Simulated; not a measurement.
# CuPd: phonons at three volumes

CuPd (space group Pm3̄m, No. 221), with a = 2.961 Å. Phonons computed with PBEsol in the unnamed code at this volume V and at 0.97 and 1.03 V.

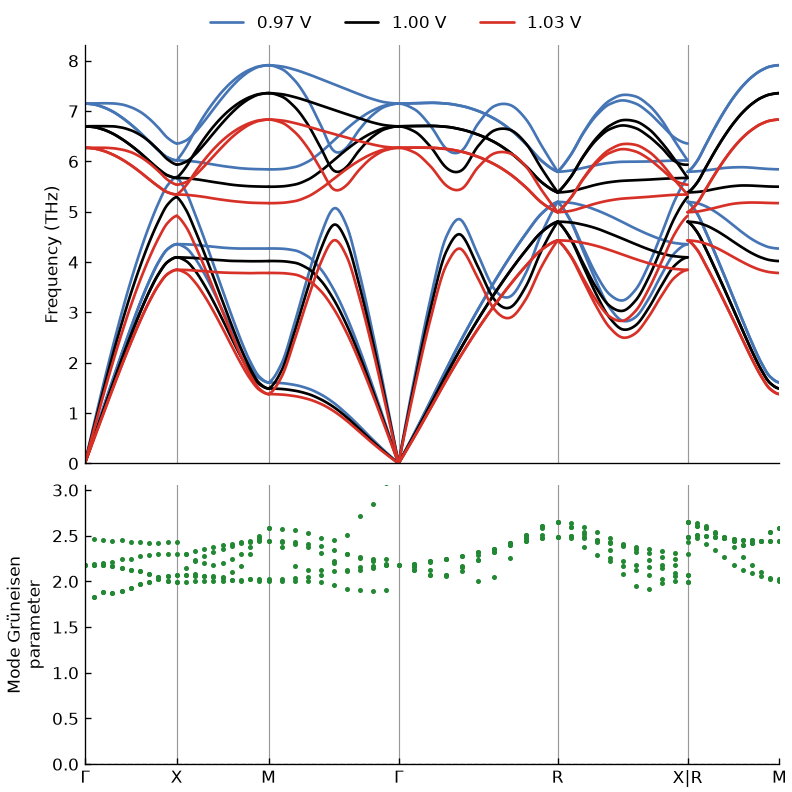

From 97 to 103 % of the volume the highest frequency goes from 7.91 THz to 6.83 THz. Every branch softens as the crystal expands. The lower panel gives the mode Grüneisen parameters, −d ln ω / d ln V, one dot for each branch and wavevector. Their median on this path is 2.27.

Wall times in the study that this comes from, which may hold more runs than are used here (unnamed code, PBEsol, CuPd, 2 atoms, cutoff 420 eV), all on 4 threads of Arm Neoverse V1, shared host:

| run | k-mesh | q-mesh | runs | wall time |
| --- | --- | --- | --- | --- |
| SCF | 6×6×6 | – | 1 | 0.44 s |
| cell relaxation | 14×14×14 | – | 1 | 3.5 s |
| cell relaxation | 16×16×16 | – | 1 | 4 s |
| DFPT phonons | 16×16×16 | – | 1 | 18 s |
| DFPT phonons | 16×16×16 | 4×4×4 | 3 | 9.8 to 11 min each |
| SCF | 16×16×16 | – | 2 | 1.3 to 1.5 s each |
